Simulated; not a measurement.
# How much light ZrSe₂ reflects

ZrSe₂ in the trigonal space group P3̄m1; a = 3.798 Å and c = 6.192 Å. The program computed the response with r²SCAN, from independent transitions between the bands, on a mesh of 9 × 9 × 4 k-points, with Gaussian lines of 0.25 eV full width. The curve follows from the dielectric function for the field across the optic axis.

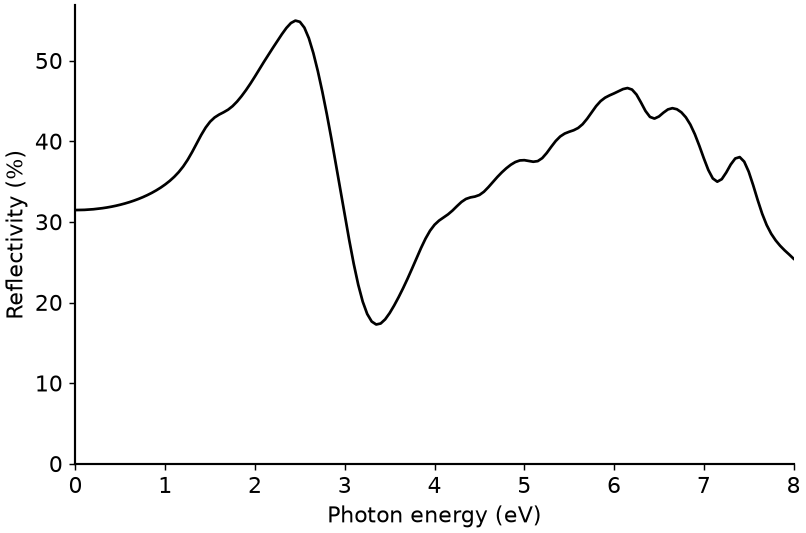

At normal incidence a surface in air reflects 34.7 % of light of 1.0 eV. In the range shown reflectivity peaks at 2.5 eV with 55 %.

Small bumps, above all near the onset, can be left over from the k-mesh. The attraction between electron and hole is left out; it would move strength to lower energies. Local fields are left out too. The smallest gap of all, 0.74 eV on the mesh, is indirect; the weak absorption that sets in there needs phonons and is missing here. r²SCAN as a rule gives too small gaps, so direct absorption probably starts at a higher energy in the real crystal.

The run (SCF and optical response, r2SCAN, ZrSe2, 3 atoms, k-mesh 7×7×4, cutoff 500 eV, dense mesh 9×9×4) took 1.7 min on 4 threads of Intel Xeon Platinum 8259CL at 2.50GHz (Skylake/Cascade Lake), shared host.
